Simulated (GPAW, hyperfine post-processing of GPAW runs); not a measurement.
# Reading the 119Sn spectrum of NiSnO3

Calculated values: DFT, revPBE+U, plane-wave PAW, GPAW setups, collinear spin, scalar-relativistic (GPAW), contact and point-dipole shifts scaled to 320 K with Θ = 0 K (a pure Curie law); spin-only moments, above the ordering temperature.

```xyz
10
Lattice="2.6585 1.5349 4.7189 -2.6585 1.5349 4.7189 0.0000 -3.0698 4.7189" Properties=species:S:1:pos:R:3 pbc="T T T"
Sn    0.0000    0.0000   12.0869
Sn    0.0000    0.0000    2.0698
Ni    0.0000    0.0000    9.1526
Ni    0.0000    0.0000    5.0041
O    -0.8063   -1.6933    8.2494
O     1.8695    0.1484    8.2494
O     1.0633   -1.5449    5.9073
O    -1.0633    1.5449    8.2494
O    -1.8695   -0.1484    5.9073
O     0.8063    1.6933    5.9073
```

119Sn MAS at 11.7 T (186.8 MHz), 40 kHz, 320 K; contact and dipolar shift alone, no orbital or quadrupolar part; lines under 1.5 % of the strongest are left out. NMR lines, with heights relative to the strongest:

| position (ppm) | intensity |
| --- | --- |
| 16760.7 | 1.6 |
| 16974.8 | 23 |
| 17188.9 | 100 |
| 17403.1 | 14 |
| 17617.2 | 5.5 |

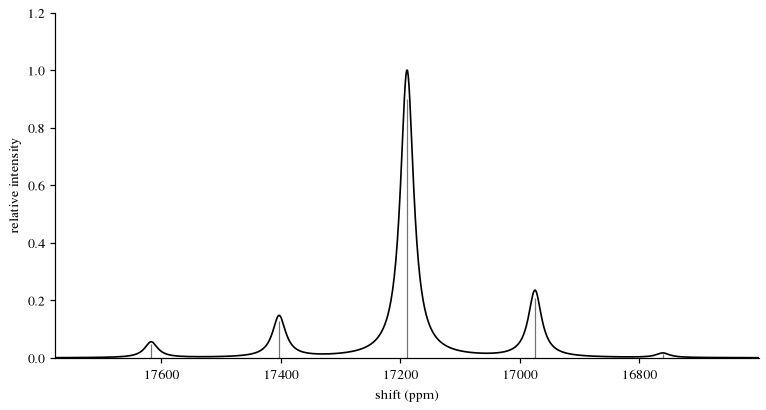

The NMR spectrum, broadened with Lorentzians of width 27 ppm; bars mark the lines.

Q: Find the isotropic shifts among the lines and assign them to the Sn sites.

Sidebands are spaced by 214 ppm (the spinning rate over the resonance of 186.8 MHz). An isotropic line need not be the tallest: it is the area-weighted centre of its own family of sidebands, and the one that stays put when the rate is changed. Isotropic shifts: 17189 ppm for atom 1 and the 1 atom equivalent to it (10 Ni through links of 85° (3), 118° (3) and 132° (6)), reduced anisotropy 339 ppm.

Measured cost: 87 s on 4 MPI ranks of Arm Neoverse V1, shared host (GPAW, SCF, revPBE+U, spin-polarised, NiSnO3, 10 atoms, k-mesh 4×4×4, cutoff 500 eV).

[Logs are printed without paths, hosts, clocks, repeated set-up lines and the standing remarks that a program may print on its own settings, such as how far it seeks lower states.]

[Hosts, paths, dates, database ids (printed as entryN), source tags and the programs' standing remarks are cut or masked in the printed files.]
